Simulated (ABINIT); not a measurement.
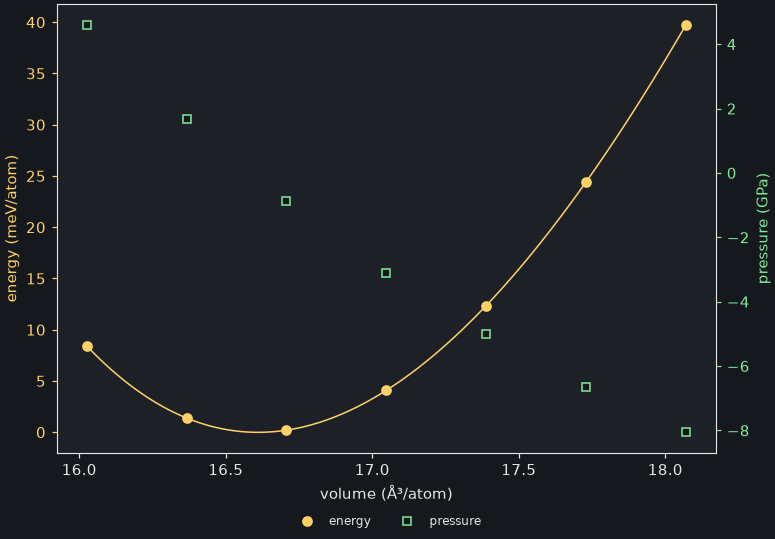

The picture above shows the energy and pressure against volume for Ag, space group Fm-3m (No. 225).

Cell as given: a = 2.889 Å, b = 2.889 Å, c = 2.889 Å, α = 60.00°, β = 60.00°, γ = 60.00°; 1 atom.

Computed with ABINIT 10.8.3: plane-wave DFT, no spin polarisation; energies at scaled volumes of the given cell, shape and fractions fixed, counted from the fit's minimum, third-order Birch-Murnaghan fit. Level: PBEsol.

k mesh 11×11×11; occupations Fermi–Dirac; smearing width 0.05 eV; potentials PseudoDojo NC SR PBEsol v0.4.1 standard; wave cutoff 1116 eV.

### What equilibrium volume and bulk modulus follow from the curve?

A third-order Birch–Murnaghan fit gives V0 = 16.61 Å³/atom, B0 = 121 GPa and B′ = 6.0.

### Read off the course of the pressure.

It falls from 4.61 GPa at volume 16.03 Å³/atom to −8.06 GPa at 18.07 Å³/atom, and changes sign near 16.59 Å³/atom.

Keep in mind: pressures at fixed basis lie under the slope of the energies.

Timing: the PBEsol equation of state behind this took 2.4 min (wall time) on one thread of Arm Neoverse V2. The command was `abinit run.abi > log 2>&1`. The host was shared with other jobs, which can slow a run.
